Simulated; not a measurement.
# Counting the atoms in a cell of BaPtSi₃

BaPtSi₃, tetragonal, space group I4mm (No. 107), a = 4.388 Å and c = 9.957 Å. Cell and atoms were relaxed with PBEsol.

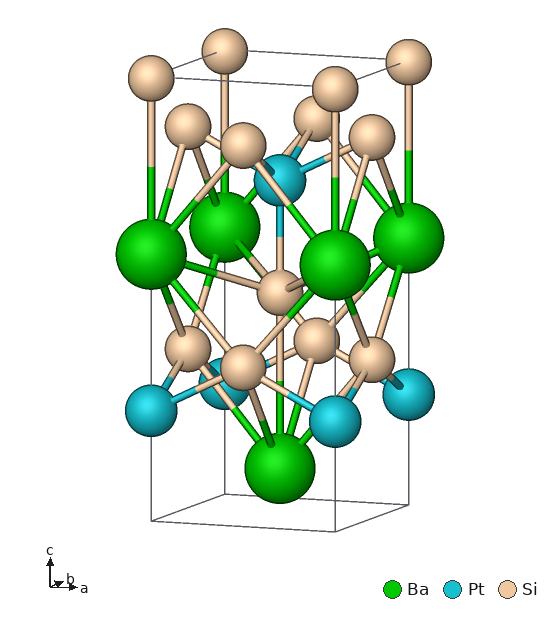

The picture shows more atoms than one cell owns: a corner is shared by eight cells, an edge by four and a face by two. That gives:

| element | place | drawn | share of each | atoms |
| --- | --- | --- | --- | --- |
| Ba | on an edge | 4 | 1/4 | 1 |
| Ba | inside | 1 | 1 | 1 |
| Pt | on an edge | 4 | 1/4 | 1 |
| Pt | inside | 1 | 1 | 1 |
| Si | on an edge | 4 | 1/4 | 1 |
| Si | on a face | 8 | 1/2 | 4 |
| Si | inside | 1 | 1 | 1 |

So the cell holds 2 Ba, 2 Pt and 6 Si, which is two formula units of BaPtSi₃.

Its volume is 191.75 Å³ and the atoms in it weigh 833.33 u, so the density is 833.33 × 1.6605 / 191.75 = 7.22 g/cm³.

Whether BaPtSi₃ takes this structure at room conditions isn't tested here.

Run time: 39 s on 4 threads of Arm Neoverse V2, shared host (cell relaxation, PBEsol, BaSi3Pt, 5 atoms, k-mesh 10×10×10, cutoff 420 eV).
